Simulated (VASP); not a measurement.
# BiTeI: electron bands by LDA, PBE and r²SCAN

BiTeI in the trigonal space group P3m1, a = 4.396 Å and c = 7.223 Å. The same cell and path were run with LDA, PBE and r²SCAN in VASP. Each set has its zero at its own valence-band top.

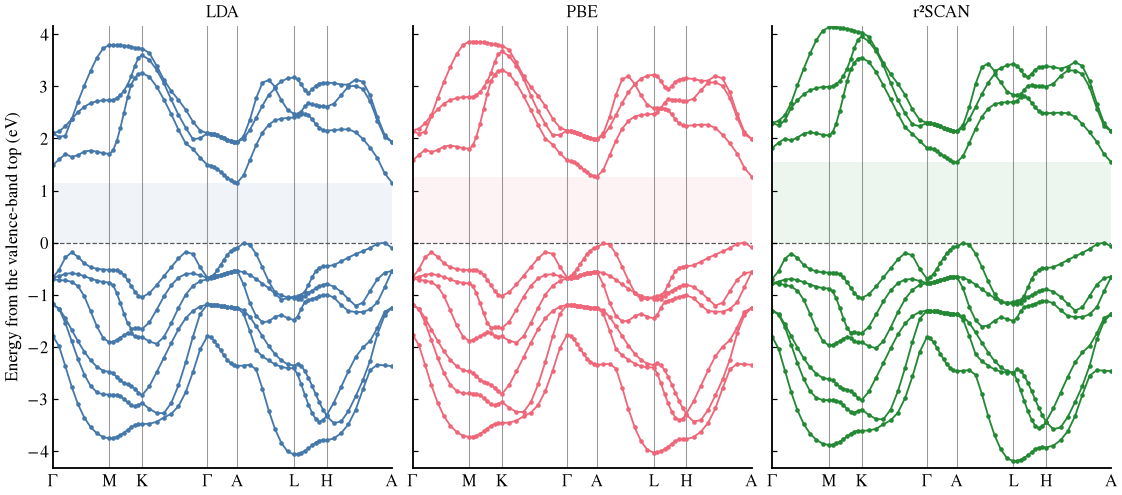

| functional | gap on the path (eV) | smallest vertical gap (eV) | valence top | conduction bottom |
| --- | --- | --- | --- | --- |
| LDA | 1.15 | 1.25 | between A and H (about 11 % of the way from A) | A |
| PBE | 1.27 | 1.36 | between A and H (about 11 % of the way from A) | A |
| r²SCAN | 1.54 | 1.61 | between A and H (about 11 % of the way from A) | A |

r²SCAN gives the widest gap on this path, 1.54 eV, and LDA the narrowest, 1.15 eV: 0.39 eV apart. Both band edges stay at the same points. No spin–orbit coupling is included, which for Bi and I changes the bands noticeably.

Values given without a source come from calculations.

Wall times of the underlying runs (VASP, SCF and bands, BiTeI, 3 atoms, k-mesh 6×6×4, cutoff 350 eV), all on 4 MPI ranks of AMD EPYC 7R43 (Zen 3), shared host:

| level | wall time |
| --- | --- |
| LDA | 69 s |
| PBE | 70 s |
| r2SCAN | 5 min |
